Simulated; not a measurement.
# Nudged elastic band, with input and output: SiNH$_{3}$F$_{4}$

System: SiNH$_{3}$F$_{4}$.
Method: RKS PBE0-D4/def2-SVP.

Figures and captions count atoms from 1; the log counts them from 0 in places.

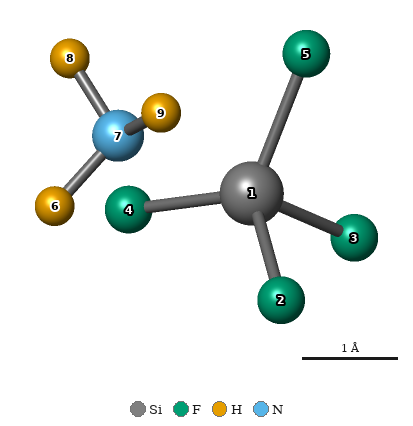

*The starting structure (ball-and-stick view, seen at a tilt; atoms are numbered from 1 in the order of the input).*

### The input
```yaml
crystal:
  periodic: [false, false, false]
  atoms:
    - {symbol: Si, position_ang: [-0.822433, 0.224221, -0.382129]}
    - {symbol: F, position_ang: [-0.275526, -0.668773, -1.588678]}
    - {symbol: F, position_ang: [-2.231039, 0.608371, -1.036748]}
    - {symbol: F, position_ang: [-1.396022, -0.515770, 0.912351]}
    - {symbol: F, position_ang: [-0.261631, 1.711534, -0.221781]}
    - {symbol: H, position_ang: [1.096088, -1.281188, 0.569664]}
    - {symbol: N, position_ang: [1.010556, -0.275543, 0.469538]}
    - {symbol: H, position_ang: [1.104602, 0.144623, 1.387838]}
    - {symbol: H, position_ang: [1.775404, 0.052527, -0.110154]}
basis:
  gaussian: {orbitals: def2-SVP}
hamiltonian: {xc: pbe0, dispersion: d4}
neb:
  images: 5
  climbing: true
  max_iterations: 40
  initial_path: idpp
  final_atoms:
    - {symbol: Si, position_ang: [-0.738944, 0.815832, 0.124405]}
    - {symbol: F, position_ang: [0.507038, -2.497852, -0.879567]}
    - {symbol: F, position_ang: [-1.152715, 0.951285, -1.381011]}
    - {symbol: F, position_ang: [-1.810897, 0.001533, 0.926672]}
    - {symbol: F, position_ang: [-0.703543, 2.266852, 0.731827]}
    - {symbol: H, position_ang: [0.561750, -1.632265, -0.509334]}
    - {symbol: N, position_ang: [0.745758, -0.015823, 0.205407]}
    - {symbol: H, position_ang: [1.085818, -0.247821, 1.129964]}
    - {symbol: H, position_ang: [1.505736, 0.358258, -0.348465]}
```

Run as:
```bash
dft run in.yaml --threads 8 --pin off --events-out ev --progress --plain --max-ram 19148MiB
```

### Log
```
Functional definition: PBE0
  name "PBE0"
  cite "Adamo & Barone, J. Chem. Phys. 110, 6158 (1999) doi:10.1063/1.478522"
  cite "Perdew, Burke & Ernzerhof, Phys. Rev. Lett. 77, 3865 (1996) doi:10.1103/PhysRevLett.77.3865"
  parent pbe
  parameter a = 0.25
  parameter kappa = 0.804
  parameter beta = 0.06672455060314922
  exchange = (1 - a)*pbe_x(kappa = kappa, mu = beta*pi^2/3) + a*exact_x
  correlation = pbe_c(beta = beta)
1037 factors; integrals over basis functions are off by at most 5.8e-4 eV
mean field evaluation 1: about -20256.8676 eV, gradient 6.5e1 eV
mean field evaluation 2: about -20253.5749 eV, gradient 7.9e1 eV
mean field evaluation 4: about -20263.5697 eV, gradient 1.3e0 eV
mean field evaluation 8: about -20263.5883 eV, gradient 2.6e-2 eV
mean field -20263.58831007 eV, -744.6731352417 hartree, gradient 6.6e-5 eV, S^2 0.000000; 0 other end points of the search recorded, 0 dependent functions left out
the calculation of the forces begins
reference -20263.58833093 eV, -744.6731360083 hartree; 30, 30 occupied and 73, 73 virtual orbitals, 1037 factors
1039 factors; integrals over basis functions are off by at most 1.4e-3 eV
mean field evaluation 16: about -20251.7787 eV, gradient 8.1e1 eV
mean field -20262.46866616 eV, -744.6319890868 hartree, gradient 2.8e-5 eV, S^2 0.000000; 0 other end points of the search recorded, 0 dependent functions left out
[... from here on the field's lines of each further geometry are left out, up to the last ...]
WARN: NEB end point (image 0): max|allowed force component| = 7.867e-1 eV/Å (the criterion of neb.relax_end_points is 1.000e-2). That is over neb.f_tol: it is no minimum, so the barrier can be far off. Relax it first
WARN: NEB end point (image 6): max|allowed force component| = 1.004e0 eV/Å (the criterion of neb.relax_end_points is 1.000e-2). That is over neb.f_tol: it is no minimum, so the barrier can be far off. Relax it first
NEB iter   1: max|band force component| = 4.717e0 eV/Å  barrier→ = 4.3844 eV  barrier← = 3.2635 eV  Δτ_max = 0.2000 Å  (178 SCF iters)
NEB iter   2: max|band force component| = 2.751e0 eV/Å  barrier→ = 2.8354 eV  barrier← = 1.7146 eV  Δτ_max = 0.2000 Å  (141 SCF iters)
NEB iter   3: max|band force component| = 1.296e1 eV/Å  barrier→ = 2.2220 eV  barrier← = 1.1011 eV  Δτ_max = 0.1009 Å  (145 SCF iters)
NEB iter   4: max|band force component| = 3.167e0 eV/Å  barrier→ = 1.8534 eV  barrier← = 0.7325 eV  Δτ_max = 0.2000 Å  (137 SCF iters)
NEB iter   5: max|band force component| = 1.950e0 eV/Å  barrier→ = 1.6308 eV  barrier← = 0.5099 eV  Δτ_max = 0.1940 Å  (143 SCF iters)
NEB iter   6: max|band force component| = 1.909e0 eV/Å  barrier→ = 1.5903 eV  barrier← = 0.4694 eV  Δτ_max = 0.2000 Å  (139 SCF iters)
NEB iter   7: max|band force component| = 2.133e0 eV/Å  barrier→ = 1.3854 eV  barrier← = 0.2645 eV  Δτ_max = 0.0997 Å  (146 SCF iters)
NEB iter   8: max|band force component| = 9.719e-1 eV/Å  barrier→ = 1.3584 eV  barrier← = 0.2375 eV  Δτ_max = 0.2000 Å  (138 SCF iters)
NEB iter   9: max|band force component| = 1.993e0 eV/Å  barrier→ = 1.2765 eV  barrier← = 0.1556 eV  Δτ_max = 0.1013 Å  (140 SCF iters)
NEB iter  10: max|band force component| = 7.614e-1 eV/Å  barrier→ = 1.2199 eV  barrier← = 0.0991 eV  Δτ_max = 0.2000 Å  (136 SCF iters)
NEB iter  11: max|band force component| = 3.506e-1 eV/Å  barrier→ = 1.2336 eV  barrier← = 0.1127 eV  CI = image 4  Δτ_max = 0.1717 Å  (136 SCF iters)
NEB iter  12: max|band force component| = 1.228e0 eV/Å  barrier→ = 1.3876 eV  barrier← = 0.2667 eV  CI = image 4  Δτ_max = 0.0860 Å  (143 SCF iters)
NEB iter  13: max|band force component| = 8.828e-1 eV/Å  barrier→ = 1.4364 eV  barrier← = 0.3155 eV  CI = image 4  Δτ_max = 0.0674 Å  (137 SCF iters)
NEB iter  14: max|band force component| = 3.342e-1 eV/Å  barrier→ = 1.4118 eV  barrier← = 0.2909 eV  CI = image 4  Δτ_max = 0.0402 Å  (136 SCF iters)
NEB iter  15: max|band force component| = 2.155e-1 eV/Å  barrier→ = 1.3956 eV  barrier← = 0.2747 eV  CI = image 4  Δτ_max = 0.0451 Å  (140 SCF iters)
NEB iter  16: max|band force component| = 9.194e-2 eV/Å  barrier→ = 1.3887 eV  barrier← = 0.2678 eV  CI = image 4  Δτ_max = 0.0409 Å  (139 SCF iters)
NEB iter  17: max|band force component| = 7.574e-2 eV/Å  barrier→ = 1.3849 eV  barrier← = 0.2641 eV  CI = image 4  Δτ_max = 0.0441 Å  (136 SCF iters)
NEB iter  18: max|band force component| = 6.984e-2 eV/Å  barrier→ = 1.3823 eV  barrier← = 0.2615 eV  CI = image 4  Δτ_max = 0.0377 Å  (135 SCF iters)
the calculation of the forces begins
reference -20262.48588303 eV, -744.6326217952 hartree; 30, 30 occupied and 73, 73 virtual orbitals, 1039 factors
these checks for a lower state are left out or cut short: stability, starts, cluster_reference, orbital_swaps, neighbouring_geometries, increment
1039 factors; integrals over basis functions are off by at most 1.1e-3 eV
mean field evaluation 1056: about -20262.2001 eV, gradient 4.0e-5 eV
mean field -20262.20010191 eV, -744.6221195326 hartree, gradient 2.8e-6 eV, S^2 0.000000; 0 other end points of the search recorded, 0 dependent functions left out
the calculation of the forces begins
reference -20262.20012222 eV, -744.6221202789 hartree; 30, 30 occupied and 73, 73 virtual orbitals, 1039 factors
NEB iter  19: max|band force component| = 4.378e-2 eV/Å  barrier→ = 1.3813 eV  barrier← = 0.2604 eV  CI = image 4  CI's point: of a kind that is not told: the force calls were inconclusive, a negative curvature could not be distinguished from the path's own, the only one lies far off the path, or fixed occupations may fill a level only in part  Δτ_max = 0.0000 Å  (946 SCF iters)
```

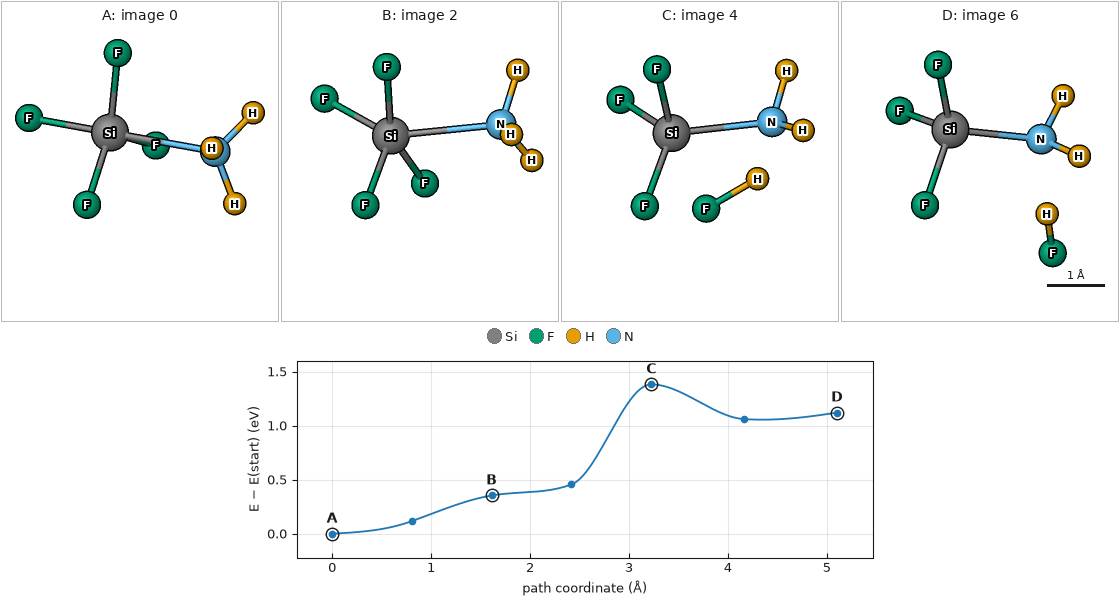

*Images of the last band (counted from 0; ball-and-stick, seen at a tilt) above the energy along the path; the line is a cubic interpolation that uses the forces.*

The highest image is number 4, 1.381 eV above the start and 0.260 eV above the end (the climbing image); the end lies 1.121 eV above the start. The path is 5.10 Å long. The band converged in 19 iterations. The end points carry forces over 0.1 eV/Å, so they aren't fully relaxed minima and the barriers are approximate.

```
Total energy: -20262.34606923 eV, -744.6274837329 hartree
Atom 0 at    -0.693180     0.317183     0.107644 Å, force    -0.043052     0.015915    -0.008640 eV/Å
Atom 1 at    -0.506459    -1.570057    -0.589453 Å, force     0.012620    -0.008319     0.004707 eV/Å
Atom 2 at    -1.411170     0.608889    -1.292612 Å, force     0.003085     0.013370    -0.012050 eV/Å
Atom 3 at    -1.503481    -0.371599     1.303712 Å, force     0.016563    -0.005848     0.025333 eV/Å
Atom 4 at    -0.603313     1.828030     0.689707 Å, force    -0.004117    -0.000113    -0.010398 eV/Å
Atom 5 at     0.521171    -1.225944    -0.422644 Å, force    -0.001470     0.009740    -0.017227 eV/Å
Atom 6 at     1.066582    -0.072814    -0.003037 Å, force     0.000665    -0.024742     0.016398 eV/Å
Atom 7 at     1.563358    -0.018210     0.886138 Å, force     0.004858    -0.002015     0.001044 eV/Å
Atom 8 at     1.566491     0.504525    -0.679554 Å, force     0.010847     0.002012     0.000834 eV/Å
Dipole moment:     0.929999    -0.008876     0.011793 e Å
```

### The last band as extended XYZ (Å, eV, eV/Å)
```
9
Properties=species:S:1:pos:R:3:forces:R:3 image=0 energy=-20263.72731
Si   -0.8224    0.2242   -0.3821    0.2459  -0.0669   0.1140
F    -0.2755   -0.6688   -1.5887    0.3466  -0.4950  -0.6256
F    -2.2310    0.6084   -1.0367   -0.7067   0.1926  -0.3283
F    -1.3960   -0.5158    0.9124   -0.2567  -0.4127   0.7214
F    -0.2616    1.7115   -0.2218    0.3541   0.7867   0.1105
H     1.0961   -1.2812    0.5697    0.0455  -0.2556   0.0361
N     1.0106   -0.2755    0.4695   -0.2901   0.0790  -0.1348
H     1.1046    0.1446    1.3878    0.0477   0.0974   0.2387
H     1.7754    0.0525   -0.1102    0.2138   0.0746  -0.1320
9
Properties=species:S:1:pos:R:3:forces:R:3 image=1 energy=-20263.61096
Si   -0.8422    0.1982   -0.2935    0.0080   0.0202  -0.0435
F    -0.5008   -1.0358   -1.3073    0.0688   0.1073  -0.1455
F    -2.1186    0.7010   -1.1526   -0.1779  -0.0369   0.1265
F    -1.4829   -0.3734    1.0697    0.0840  -0.0173   0.0041
F    -0.2701    1.7070   -0.0395    0.0586   0.0173  -0.1616
H     1.2826   -1.2307    0.1814   -0.0127  -0.0266   0.0727
N     1.0481   -0.2541    0.3582   -0.0167  -0.0117   0.0522
H     1.1801   -0.0429    1.3471   -0.0204  -0.0086   0.0493
H     1.7037    0.3306   -0.1635    0.0083  -0.0436   0.0457
9
Properties=species:S:1:pos:R:3:forces:R:3 image=2 energy=-20263.37362
Si   -0.8509    0.1620   -0.1726    0.0125   0.0003  -0.0311
F    -0.7225   -1.2947   -0.9380    0.0007   0.0269  -0.0581
F    -1.8254    0.7560   -1.3223   -0.0982   0.0081   0.0328
F    -1.5871   -0.3189    1.1771    0.0448  -0.0077   0.0093
F    -0.3775    1.6670    0.3073    0.0294   0.0062  -0.0534
H     1.3080   -1.1747   -0.0367    0.0379  -0.0188   0.0391
N     1.0838   -0.2056    0.1902   -0.0167  -0.0016   0.0145
H     1.3050   -0.0084    1.1674   -0.0237   0.0015   0.0214
H     1.6667    0.4172   -0.3725    0.0133  -0.0149   0.0256
9
Properties=species:S:1:pos:R:3:forces:R:3 image=3 energy=-20263.27184
Si   -0.8389    0.1427   -0.0036   -0.1153  -0.1223  -0.0660
F    -0.7814   -1.4357   -0.5750   -0.1731   0.1333   0.0357
F    -1.4424    0.7017   -1.3937   -0.0601   0.0645  -0.0179
F    -1.7118   -0.2904    1.2851   -0.0681   0.0377   0.0521
F    -0.5001    1.6446    0.5944    0.0709  -0.1047  -0.0351
H     1.1280   -1.1049   -0.2909    0.3973   0.0635   0.0548
N     1.0807   -0.1335    0.0308   -0.0088  -0.0545  -0.0127
H     1.4904   -0.0179    0.9595   -0.0227  -0.0115  -0.0055
H     1.5754    0.4935   -0.6067   -0.0202  -0.0062  -0.0053
9
Properties=species:S:1:pos:R:3:forces:R:3 image=4 energy=-20262.34605
Si   -0.6932    0.3172    0.1076   -0.0431   0.0159  -0.0086
F    -0.5065   -1.5701   -0.5895    0.0126  -0.0083   0.0047
F    -1.4112    0.6089   -1.2926    0.0031   0.0134  -0.0120
F    -1.5035   -0.3716    1.3037    0.0166  -0.0058   0.0253
F    -0.6033    1.8280    0.6897   -0.0041  -0.0001  -0.0104
H     0.5212   -1.2259   -0.4226   -0.0015   0.0097  -0.0172
N     1.0666   -0.0728   -0.0030    0.0007  -0.0247   0.0164
H     1.5634   -0.0182    0.8861    0.0049  -0.0020   0.0010
H     1.5665    0.5045   -0.6796    0.0108   0.0020   0.0008
9
Properties=species:S:1:pos:R:3:forces:R:3 image=5 energy=-20262.66737
Si   -0.6173    0.6476    0.2809    0.0022   0.0264   0.0056
F    -0.3470   -2.1299   -0.8350    0.0213  -0.0432  -0.0136
F    -1.4178    0.7196   -1.0921    0.0014   0.0035   0.0097
F    -1.3369   -0.2729    1.3606    0.0019   0.0095  -0.0026
F    -0.6181    2.1312    0.8838   -0.0024   0.0203   0.0082
H     0.3314   -1.5200   -0.6029   -0.0077  -0.0183  -0.0156
N     0.9596    0.0389   -0.0205   -0.0086   0.0076   0.0101
H     1.5585   -0.1035    0.7900   -0.0033  -0.0027  -0.0013
H     1.4876    0.4889   -0.7651   -0.0048  -0.0032  -0.0005
9
Properties=species:S:1:pos:R:3:forces:R:3 image=6 energy=-20262.60642
Si   -0.6161    0.8340    0.3897    0.6618  -0.4411  -0.2382
F     0.0726   -2.5034   -0.9989    0.0122   0.2163   0.0845
F    -1.5592    0.9921   -0.8518   -0.6665   0.1155  -0.8883
F    -1.3319    0.0420    1.5370   -0.5042  -0.5644   0.8213
F    -0.3163    2.2788    0.9360    0.2178   1.0039   0.3787
H     0.2855   -1.6425   -0.6783   -0.0162  -0.1976  -0.0766
N     0.7677   -0.0371   -0.0885   -0.0290  -0.1075  -0.0403
H     1.4225   -0.2852    0.6422    0.1822  -0.0960   0.1901
H     1.2752    0.3212   -0.8875    0.1418   0.0709  -0.2310
```

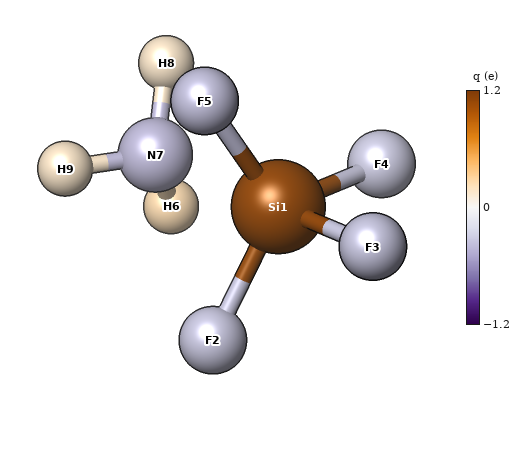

*Mulliken charges, as the colour of each atom (ball-and-stick view, seen at a tilt; atoms are numbered from 1 in the order of the input).*

By element: Si +1.12, F −0.35 to −0.32, H +0.18 to +0.29 and N −0.43 e.

### Summary

- outcome: converged
- highest image above the start: 1.381 eV
- highest image above the end: 0.260 eV
- dipole moment (one image of the band): 4.47 D
- hardware: 8 threads of Arm Neoverse V1, 23 GiB of memory available, shared host
- wall time: 83 s (CPU time 9.7 min)
- peak memory: 0.51 GiB
